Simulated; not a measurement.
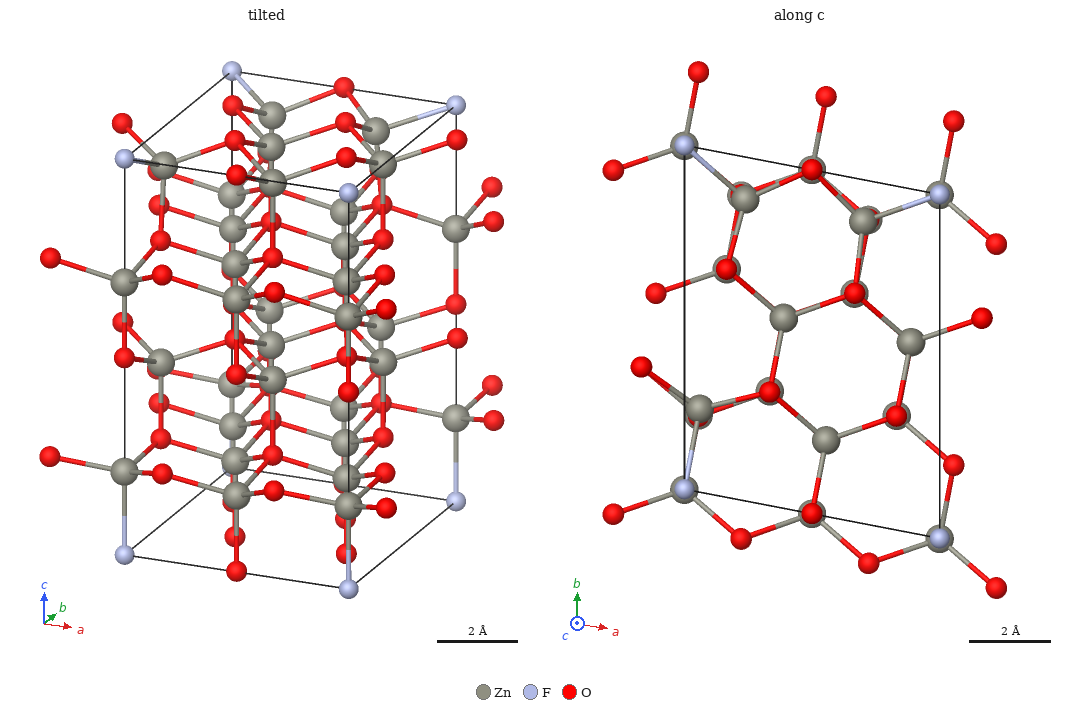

This ball-and-stick model is shown slightly off an axis and along the c axis. One cell (the run's own, in a reduced setting) is framed, with atoms on its boundary repeated. A few atoms beyond the faces are included.

Notes on the structure:

- The stoichiometry is Zn24O23F.
- No point symmetry survives, so the space group is P1.
- One cell contains 24 Zn, 23 O, 1 F, 48 atoms in all.
- The coordination shell of F holds four Zn in a tetrahedral arrangement at about 2.1 to 2.2 Å. The O atoms are each bonded to four Zn in a distorted tetrahedral arrangement at about 1.9 to 2.0 Å.
- The bonds build a three-dimensional framework.

The structure was taken from a structure as deposited in the Crystallography Open Database, repeated into a supercell with a point defect put in. Earlier steps of the study, as a rule a relaxation of our own, may have changed the cell and positions, so they can lie some per cent off the listed ones. It was run through an electronic-structure code as a DFT input.

Cost: the run behind this (48 atoms in its input) took 8.8 min on 4 threads of Arm Neoverse V1, with a peak memory of 5.6 GiB. The host was shared, so the time is rough. The program was a development build.
